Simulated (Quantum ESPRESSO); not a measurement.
# The band structure of La₂O₃

La₂O₃ (space group P3̄m1, No. 164); a = 3.931 Å and c = 6.112 Å. These bands were computed with PBE in Quantum ESPRESSO (a plane-wave cutoff of 544 eV and 6 × 6 × 4 k-points). Dots are the computed points. Zero is the top of the valence band.

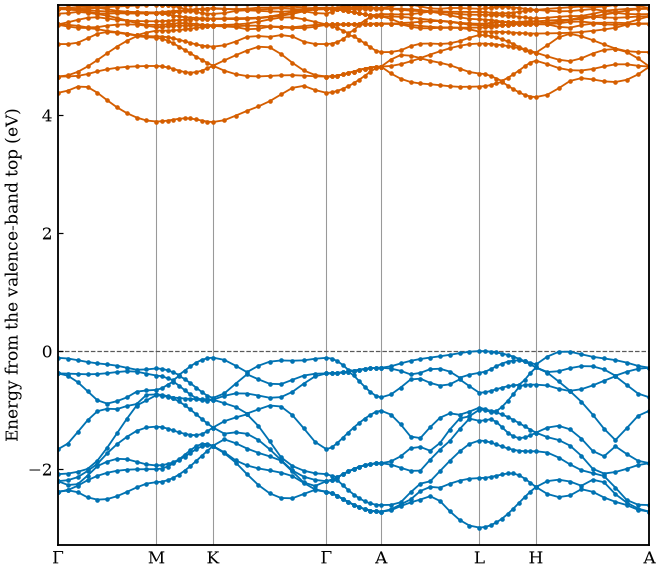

Along this path the valence-band top lies at L and the conduction-band bottom at K. That makes an indirect gap of 3.88 eV. Vertical transitions start at 3.99 eV, at K. Another maximum, between H and A (about 30 % of the way from H), lies only 11 meV lower. Another minimum, at M, lies only 9 meV higher. The uppermost set of filled bands, nine in number, spans 3.0 eV on these lines. Gaps from PBE tend to fall short of measured ones, often by a third or more.

Wall times in the study that this comes from, which may hold more runs than are used here (Quantum ESPRESSO's pw.x, PBE, La2O3, 5 atoms, cutoff 544.2 eV), all on 4 MPI ranks of Arm Neoverse N1, shared host:

| run | k-mesh | wall time |
| --- | --- | --- |
| SCF | 6×6×4 | 29 s |
| bands at fixed density | – | 97 s |

Each time is that of one step. Some steps read the files of earlier runs, which need not all be listed here.

[This study's Quantum ESPRESSO runs used version 7.5.]
